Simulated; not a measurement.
# BaZrO3 (Pm-3m): a band-gap study from PBE to G0W0 at the band limit, part 3 of 3

Aim: a best estimate of the quasiparticle gap of BaZrO3 (Pm-3m), with each correction and its cost laid out.

Density functionals, hybrids, G0W0, plane waves, PAW. Known limits of the many-body steps: not at the basis limit; no spin-orbit coupling; coarse k mesh.

So far. Step 11 (G0W0, 4×4×4 mesh, 472 empty bands, screening to 200 eV): Against the run with 4×4×4 mesh, 167 empty bands, screening to 100 eV, the gap moves by +0.13 eV. Step 12 (G0W0@HSE06, 4×4×4 mesh, 472 empty bands, screening to …): Against the run with 4×4×4 mesh, 472 empty bands, screening to 200 eV on PBE, the gap moves by +0.59 eV, while the start moved by +1.48 eV.

In doubt: masses and optical values from hybrid runs of this build are listed as unsure (steps 12, 14), which bears on the screening that GW takes from such a start.

### Step 13. G0W0@PBE, 4×4×4 mesh, 472 empty bands, screening to 200 eV, plasmon pole

A plasmon pole stands in for the full frequency dependence of the screening; this run shows what that costs in accuracy.

This step: G0W0 on PBE, plane waves, PAW.

Contents of input.yaml:

```yaml
crystal:
  lattice:
    - [4.19134, 0.0, 0.0]
    - [0.0, 4.19134, 0.0]
    - [0.0, 0.0, 4.19134]
  atoms:
    - { symbol: Ba, position: [0.0, 0.0, 0.0] }
    - { symbol: Zr, position: [0.5, 0.5, 0.5] }
    - { symbol: O, position: [0.0, 0.5, 0.5] }
    - { symbol: O, position: [0.5, 0.0, 0.5] }
    - { symbol: O, position: [0.5, 0.5, 0.0] }
kpoints:
  mp_grid: { grid: [4, 4, 4] }
hamiltonian:
  xc: pbe
scf:
  occupations: { method: fixed }
gw:
  n_empty_bands: 472
  ecut_chi: 200.0
  qp_bands: [v2, c2]
  qp_kpoints: band_edges
  screening: { model: godby_needs }
```

The run is started by

```bash
dft run input.yaml --threads 3 --pin off --max-ram 64512MiB --backend cuda --events-out ev --progress --plain --runs-dir out --devices 1 --max-vram 24GiB  # rebuilt from the run's record
```

Numbers of over 12 decimals in the logs are rounded to 6 here.

The program printed:

```text
GPUs: using 1 of 1 available (devices: 1).
[...]
GPU FFT provider: cuFFT
GPU libraries: cuBLAS 13.8.1, cuFFT 12.4.0, cuSOLVER 12.3.2
Crystal: 5 atoms, lattice volume = 73.631 Å³
Basis set: ecut = 420 eV, 1419 PW (Γ)
Bands: 25, of which v1, the nominal top of the filled ones, is band 20 counted from 1 (19 counted from 0)
Symmetry: 48 space group operations
[...]
k-points: 10 of 64
[...]
1    22     14.2512   -11.1355    -4.8605   -16.9231  0.8205    15.1840    15.1784  root
[...]
9    19      9.8328   -25.4957     4.4245   -20.4220  0.7668     9.1808     9.1835  root
     9    20      9.8328   -25.4957     4.4245   -20.4220  0.7668     9.1808     9.1835  root
     9    21     15.9012    -7.5861    -4.4390   -12.6896  0.8435    16.5679    16.5658  root
     9    22     15.9012    -7.5861    -4.4390   -12.6896  0.8435    16.5679    16.5658  root
[key lines of the parts left out:]
SCF converged after 6 iterations
Free energy (F): -11844.660692 eV
Fermi energy:    9.832809 eV
```

It took 12 s on 1 × NVIDIA H100 80GB HBM3 (shared by 3 runs) with 3 threads of AMD EPYC 7R13 (Zen 3), shared host; peak memory 2.2 GiB.

Numbers from this step:

```yaml
bands_summed: 492
plasmon_pole_fit_frequency: 27.37 eV
rpa_eps_infinity_on_this_mesh_eigenvalues: 4.734, 4.734, 4.734
plane_waves_in_the_screening_matrix: 461
g0w0_gap_on_the_mesh: 4.652 eV
k_of_the_valence_top: -0.5, -0.5, -0.5
k_of_the_conduction_bottom: 0, 0, 0
starting_gap_on_the_mesh: 3.234 eV
least_direct_g0w0_gap_on_the_computed_points: 4.894 eV
```

Against the run with 4×4×4 mesh, 472 empty bands, screening to 200 eV, the gap moves by −0.08 eV.

### Step 14. G0W0@PBE0, 4×4×4 mesh, 472 empty bands, screening to 200 eV

This step: G0W0 on PBE0, plane waves, PAW.

input.yaml, as its differences from that of step 13:

```diff
@@ -14,3 +14,3 @@
 hamiltonian:
-  xc: pbe
+  xc: pbe0
 scf:
@@ -22,2 +22,2 @@
   qp_kpoints: band_edges
-  screening: { model: godby_needs }
+  screening: { model: contour_deformation }
```

The program printed:

```text
GPUs: using 1 of 1 available (devices: 1).
[...]
GPU FFT provider: cuFFT
GPU libraries: cuBLAS 13.8.1, cuFFT 12.4.0, cuSOLVER 12.3.2
Crystal: 5 atoms, lattice volume = 73.631 Å³
Basis set: ecut = 420 eV, 1419 PW (Γ)
Bands: 25, of which v1, the nominal top of the filled ones, is band 20 counted from 1 (19 counted from 0)
Symmetry: 48 space group operations
[...]
k-points: 10 of 64
[...]
1    21     14.0706    -9.3528    -4.5800   -14.1577  0.8465    14.2958    14.2954  root
     1    22     15.1468   -10.5227    -4.5651   -15.3667  0.8358    15.4262    15.4257  root
[...]
9    19      8.4123   -25.5332     3.7431   -21.9173  0.7897     8.5394     8.5396  root
     9    20      8.4123   -25.5332     3.7431   -21.9173  0.7897     8.5394     8.5396  root
     9    21     16.7739    -7.3777    -4.0957   -11.6403  0.8599    16.9410    16.9408  root
     9    22     16.7739    -7.3777    -4.0957   -11.6403  0.8599    16.9410    16.9408  root
[key lines of the parts left out:]
Free energy (F): -11850.448774 eV
Fermi energy:    8.412296 eV
```

Run time: 38 s. Hardware: 1 × NVIDIA H100 80GB HBM3 (shared by 3 runs) with 3 threads; peak memory 1.9 GiB.

This step gave:

* bands summed: 492
* RPA ε∞ on this mesh (eigenvalues): 3.570, 3.570, 3.570
* plane waves in the screening matrix: 461
* G0W0 gap on the mesh: 5.544 eV
* k of the valence top: -0.5, -0.5, -0.5
* k of the conduction bottom: 0, 0, 0
* starting gap on the mesh: 5.466 eV
* least direct G0W0 gap on the computed points: 5.830 eV

Against the run with 4×4×4 mesh, 472 empty bands, screening to 200 eV on HSE06, the gap moves by +0.23 eV, while the start moved by +0.75 eV.

### Step 15. The ladder

Times are wall times on 1 × NVIDIA H100 80GB HBM3 (shared by 3 runs) with 3 threads of AMD EPYC 7R13 (Zen 3), shared host, good to a factor of about two. G0W0 rows are gaps on the mesh, lowered by the amount that the mesh misses the start's edges, a rough step that assumes the same correction there.

```
                                   level  gap (eV)  least direct gap (eV)   time
                                     PBE      3.24                   3.44  5.4 s
                                     LDA      3.13                   3.32  2.5 s
                                 PBE+SOC      3.21                   3.37  3.3 s
                                  r2SCAN      3.76                   3.97  3.7 s
                                   HSE06      4.71                   4.98   19 s
                                    PBE0      5.47                   5.73   17 s
                                DDH-PBE0      5.06                   5.31   30 s
              G0W0@PBE (167 empty bands)      4.60                      -  5.4 s
              G0W0@PBE (472 empty bands)      4.73                      -   13 s
            G0W0@HSE06 (472 empty bands)      5.32                      -   27 s
G0W0@PBE (472 empty bands, plasmon pole)      4.65                      -   12 s
             G0W0@PBE0 (472 empty bands)      5.54                      -   38 s
```

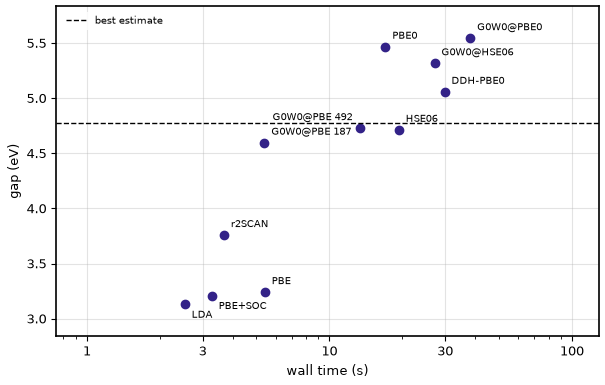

Result against wall time.

### Step 16. Adding up the best estimate

```
                                                                   term      eV  running total (eV)
                                             G0W0 on the mesh, top rung   4.728               4.728
to the limit, by a line in one over the bands through the two top rungs  +0.081               4.809
                                            spin-orbit change, from PBE  −0.031               4.778
```

Changes that are not added in, each against a run with equal bands and cutoff:

```
                                 change     eV
                            start HSE06  +0.59
plasmon pole in place of full frequency  −0.08
                             start PBE0  +0.82
```

### Step 17. Results

```yaml
pbe_gap: 3.24 eV, indirect
hse06: 4.71 eV
pbe0: 5.47 eV
ddh_pbe0: 5.06 eV
g0w0_top_rung_on_the_mesh: 4.73 eV
best_estimate_g0w0_pbe_with_spin_orbit_change: 4.78 eV
gw_settings_of_the_top_rung: 4×4×4 mesh, 472 empty bands, screening to 200 eV
known_limits: one-shot GW, static lattice; one k mesh, untested; coarse k mesh
```

The best estimate for G0W0@PBE is 4.78 eV, indirect by PBE+SOC, against 3.21 eV at the start (both with spin-orbit coupling). The limit rests on the two highest rungs, unchecked by another pair. Of the changes left open the largest, +0.82 eV, comes from starting at PBE0. Among the functionals HSE06 comes nearest: −0.10 eV from the estimate without its spin-orbit term (4.81 eV). That ranking leans on the start chosen for G0W0. The RPA ε∞ on the GW mesh averages 4.7 against 4.9 from perturbation theory, which takes a denser mesh of its own and holds the xc response as well. All runs took 3.1 min, 52 % of it in G0W0. The 4×4×4 mesh is coarse for this cell (its supercell is 17 Å along the shortest edge). The RPA ε∞ on it, from the PBE start, is 4.73; such meshes misread the long-range screening, most where the gap is narrow. This is the ideal cubic cell; many perovskites, halides above all, are cubic only on average, and local tilts or off-centring can widen the gap.

[Paths, hosts, dates, memory and timing lines, banners, echoed tables and standing remarks are left out of the program output.]

[Logs are printed without paths, hosts, clocks, repeated set-up lines and the standing remarks that a program may print on its own settings, such as how far it seeks lower states.]

[Runs of the session that timed out or met a known fault of the program may be left out.]

[Cells called generated may have been cut or substituted from an entry of the Crystallography Open Database or the Materials Project.]

[Hosts, paths, dates, database ids (printed as entryN), source tags and the programs' standing remarks are cut or masked in the printed files.]
